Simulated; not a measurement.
**BH₆NOSi: inputs that go wrong**

Aim: try 3 inputs for BH₆NOSi as typed, read how each ends, and find what has to change.

Method: the settings change from run to run; program: unnamed code, Gaussian basis.

### Step 1. The geometry

The geometry comes from an earlier relaxation with PBE0-D4 in a triple-zeta def2 set; it is a stationary point, not always the lowest conformer.

SMILES `BO[SiH2]N`, 10 atoms, charge 0, spin multiplicity 1.

Atoms are counted from 1 here; the program's logs count them from 0.

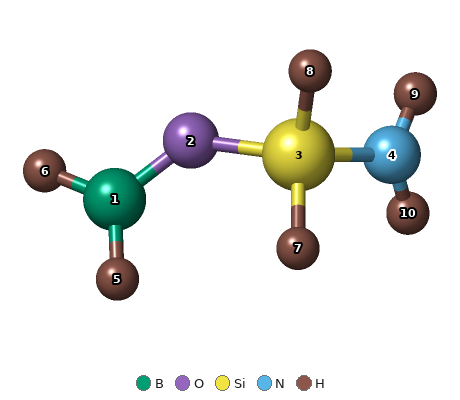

The geometry (boron teal, oxygen purple, silicon yellow, nitrogen blue, hydrogen brown); atoms are numbered from 1 in the order of the file.

### Step 2. Input 1

Contents of in.yaml:

```yaml
crystal:
  periodic: [false, false, false]
  atoms:
    - {symbol: B, position_ang: [-3.343823, 1.922172, 0.101581]}
    - {symbol: O, position_ang: [-1.482330, 0.683625, -1.103271]}
    - {symbol: Si, position_ang: [1.548031, 0.221684, -0.387985]}
    - {symbol: N, position_ang: [2.309361, -2.838693, 0.209494]}
    - {symbol: H, position_ang: [-2.929712, 2.964672, 2.083977]}
    - {symbol: H, position_ang: [-5.404441, 1.952625, -0.844523]}
    - {symbol: H, position_ang: [2.113385, 1.731126, 1.904065]}
    - {symbol: H, position_ang: [2.966731, 1.045874, -2.650003]}
    - {symbol: H, position_ang: [2.465536, -4.120360, -1.186695]}
    - {symbol: H, position_ang: [1.914298, -3.659479, 1.878841]}
basis:
  gaussian: {orbitals: def2-SVP}
magnetization: {spin_polarized: true, initial_magnetization: 0}
hamiltonian: {xc: {name: r2SCAN0}, dispersion: d3bjatm}
accuracy: high
```

Run with:

```bash
> dft run in.yaml --threads 2 --pin off --events-out ev --progress --plain --max-ram 4352MiB
```

What it wrote:

```text
Functional definition: r2SCAN0
  name "r2SCAN0"
  cite "Bursch, Neugebauer, Ehlert & Grimme, J. Chem. Phys. 156, 134105 (2022) doi:10.1063/5.0086040"
  cite "Furness, Kaplan, Ning, Perdew & Sun, J. Phys. Chem. Lett. 11, 8208 (2020) doi:10.1021/acs.jpclett.0c02405"
  cite "Furness, Kaplan, Ning, Perdew & Sun, J. Phys. Chem. Lett. 11, 9248 (2020) doi:10.1021/acs.jpclett.0c03077"
  parent r2scan
  parameter a = 0.25
  parameter k0 = 0.174
  parameter k1 = 0.065
  parameter a1 = 4.9479
  exchange = (1 - a)*r2scan_x(k0 = k0, k1 = k1, a1 = a1) + a*exact_x
  correlation = r2scan_c
1765 factors; integrals over basis functions are off by at most 9.6e-8 eV
mean field evaluation 1: about -12111.5252 eV, gradient 6.9e1 eV
mean field evaluation 2: about -11657.4570 eV, gradient 1.3e2 eV
mean field evaluation 4: about -12119.8691 eV, gradient 5.6e1 eV
mean field evaluation 8: about -12119.8814 eV, gradient 5.6e1 eV
mean field evaluation 16: about -12145.5119 eV, gradient 4.9e0 eV
mean field evaluation 32: about -12127.8697 eV, gradient 4.7e1 eV
mean field evaluation 64: about -12149.6585 eV, gradient 5.4e-4 eV
mean field evaluation 96: about -12149.5819 eV, gradient 4.8e-2 eV
mean field evaluation 128: about -12140.8421 eV, gradient 1.5e1 eV
mean field evaluation 160: about -12149.2951 eV, gradient 3.7e0 eV
mean field -12149.65852289 eV, -446.4917153820 hartree, gradient 8.9e-8 eV, S^2 4.818479; 9 other end points of the search recorded, 0 dependent functions left out
reference -12149.65852628 eV, -446.4917155066 hartree; 20, 20 occupied and 70, 70 virtual orbitals, 1765 factors
Total energy: -12149.71952977 eV, -446.4939573434 hartree
```

Wall time 83 s (2 threads of Arm Neoverse V2, shared host); peak memory 0.63 GiB.

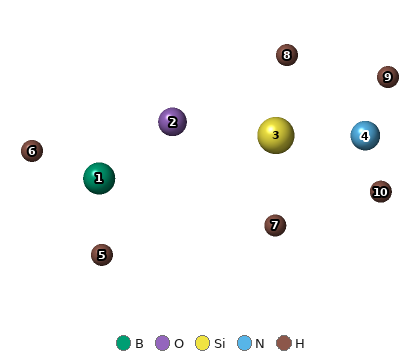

The geometry of this input.

**Diagnosis.** The run converged, but a converged run isn't a right one. The coordinates are in bohr but typed as ångström. The shortest distance is 1.90 Å (N4–H9), against 1.01 Å in the relaxed molecule. Its energy is no property of the relaxed molecule. Fix: take the coordinates from the file in ångström.

### Step 3. Input 2

Contents of in.yaml:

```yaml
crystal:
  periodic: [false, false, false]
  atoms:
    - {symbol: B, position_ang: [-1.769474, 1.017169, 0.053754]}
    - {symbol: O, position_ang: [-0.784415, 0.361759, -0.583826]}
    - {symbol: Si, position_ang: [0.819182, 0.117310, -0.205313]}
    - {symbol: N, position_ang: [1.222061, -1.502171, 0.110859]}
    - {symbol: H, position_ang: [-1.550336, 1.568836, 1.102793]}
    - {symbol: H, position_ang: [-2.859906, 1.033284, -0.446902]}
    - {symbol: H, position_ang: [1.118355, 0.916072, 1.007588]}
    - {symbol: H, position_ang: [1.569926, 0.553452, -1.402321]}
    - {symbol: H, position_ang: [1.304705, -2.180400, -0.627972]}
    - {symbol: H, position_ang: [1.013003, -1.936512, 0.994239]}
basis:
  gaussian: {orbitals: def2-TZVPP}
total_charge: 1
magnetization: {spin_polarized: true, initial_magnetization: 1}
hamiltonian: {xc: {name: HF}}
correlation: {method: mp2, frozen_orbitals: {B: 9}}
output: {forces: true}
```

Launched as before.

What it wrote:

```text
Functional definition: HF
  name "HF"
  cite "Fock, Z. Phys. 61, 126 (1930) doi:10.1007/BF01340294"
  parent pbe
  exchange = exact_x
  correlation = 0
Error: "frozen_orbitals" has no count for O
```

It took 0.05 s on 2 threads of Arm Neoverse V2, shared host.

Diagnosis: The program refused the input. Frozen orbitals are typed for one element alone, and the program wants a count for each. It also asks for charge 1 and multiplicity 2, another species or state than the molecule above. Cure: leave frozen_orbitals out, or give every element a count that its core really has, and set charge and spin to those of the species named.

### Step 4. Input 3

Contents of in.yaml:

```yaml
crystal:
  periodic: [false, false, false]
  atoms:
    - {symbol: B, position_ang: [-1.769474, 1.017169, 0.053754]}
    - {symbol: O, position_ang: [1.119182, 0.167310, -0.205313]}
    - {symbol: Si, position_ang: [0.819182, 0.117310, -0.205313]}
    - {symbol: N, position_ang: [1.222061, -1.502171, 0.110859]}
    - {symbol: H, position_ang: [-1.550336, 1.568836, 1.102793]}
    - {symbol: H, position_ang: [-2.859906, 1.033284, -0.446902]}
    - {symbol: H, position_ang: [1.118355, 0.916072, 1.007588]}
    - {symbol: H, position_ang: [1.569926, 0.553452, -1.402321]}
    - {symbol: H, position_ang: [1.304705, -2.180400, -0.627972]}
    - {symbol: H, position_ang: [1.013003, -1.936512, 0.994239]}
basis:
  gaussian: {orbitals: STO-3G}
magnetization: {spin_polarized: true, initial_magnetization: 2}
hamiltonian: {xc: {name: BHLYP}}
output: {forces: true}
```

Same command.

What it wrote, shortened:

```text
Functional definition: BHLYP
  name "BHLYP"
  cite "Becke, J. Chem. Phys. 98, 1372 (1993) doi:10.1063/1.464304"
  cite "Becke, Phys. Rev. A 38, 3098 (1988) doi:10.1103/PhysRevA.38.3098"
  cite "Lee, Yang & Parr, Phys. Rev. B 37, 785 (1988) doi:10.1103/PhysRevB.37.785"
[...]
398 factors; integrals over basis functions are off by at most 3.1e-5 eV
[...]
a density is far from that of the atoms, so the factors are made again for it
418 factors; integrals over basis functions are off by at most 3.0e-5 eV
[...]
mean field -10735.21662744 eV, -394.5119344672 hartree, gradient 2.3e-5 eV, S^2 2.045056; 0 other end points of the search recorded, 0 dependent functions left out
[...]
reference -10735.21676006 eV, -394.5119393411 hartree; 21, 19 occupied and 9, 11 virtual orbitals, 418 factors
Total energy: -10735.21676006 eV, -394.5119393411 hartree
Atom 0 at    -1.769474     1.017169     0.053754 Å, force    -1.831099     0.631200     0.961226 eV/Å
Atom 1 at     1.119182     0.167310    -0.205313 Å, force  9960.250355  1668.219160    -7.608961 eV/Å
Atom 2 at     0.819182     0.117310    -0.205313 Å, force -9956.640775 -1662.603075     7.643303 eV/Å
Atom 3 at     1.222061    -1.502171     0.110859 Å, force    -0.389309    -7.798965     2.703029 eV/Å
Atom 4 at    -1.550336     1.568836     1.102793 Å, force    -0.299593    -0.389318    -1.066754 eV/Å
Atom 5 at    -2.859906     1.033284    -0.446902 Å, force     0.843140     0.157569     0.317288 eV/Å
Atom 6 at     1.118355     0.916072     1.007588 Å, force    -3.068506     1.747026     5.374378 eV/Å
Atom 7 at     1.569926     0.553452    -1.402321 Å, force     1.951492     2.374149    -8.424550 eV/Å
Atom 8 at     1.304705    -2.180400    -0.627972 Å, force    -0.597982    -1.133032    -0.824097 eV/Å
Atom 9 at     1.013003    -1.936512     0.994239 Å, force    -0.217723    -1.204714     0.925138 eV/Å
Dipole moment:     0.216801    -0.261913    -0.001825 e Å
```

Run time: 1.9 s. Hardware: 2 threads of Arm Neoverse V2, shared host.

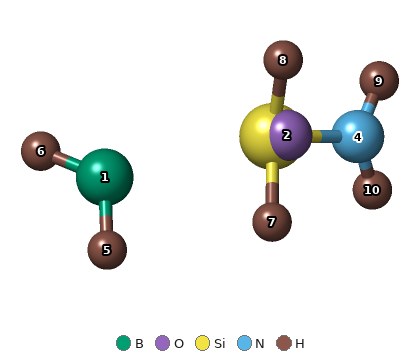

The geometry of this input.

**Diagnosis.** It ended without an error, which proves nothing about the input. One atom was put on top of another. The shortest distance is 0.30 Å (O2–Si3), against 1.01 Å in the relaxed molecule. It also asks for charge 0 and multiplicity 3, another species or state than the molecule above. Its energy is no property of the relaxed molecule. To mend it, restore the atom's position, and set charge and spin to those of the species named.

### Step 5. Summary

| input | level | ended | cause | time |
| --- | --- | --- | --- | --- |
| 1 | r2SCAN0/def2-SVP | converged | the coordinates are in bohr but typed as ångström | 83 s |
| 2 | MP2/def2-TZVPP | refused | frozen orbitals are typed for one element alone, and the program wants a count for each | 0.05 s |
| 3 | BHLYP/STO-3G | converged | one atom was put on top of another | 1.9 s |

In words: 2 converged, 1 refused. A refusal costs next to no computing time. The dangerous case is the input that converges on a wrong geometry, charge, spin, basis or grid: often only a look at the input shows it.
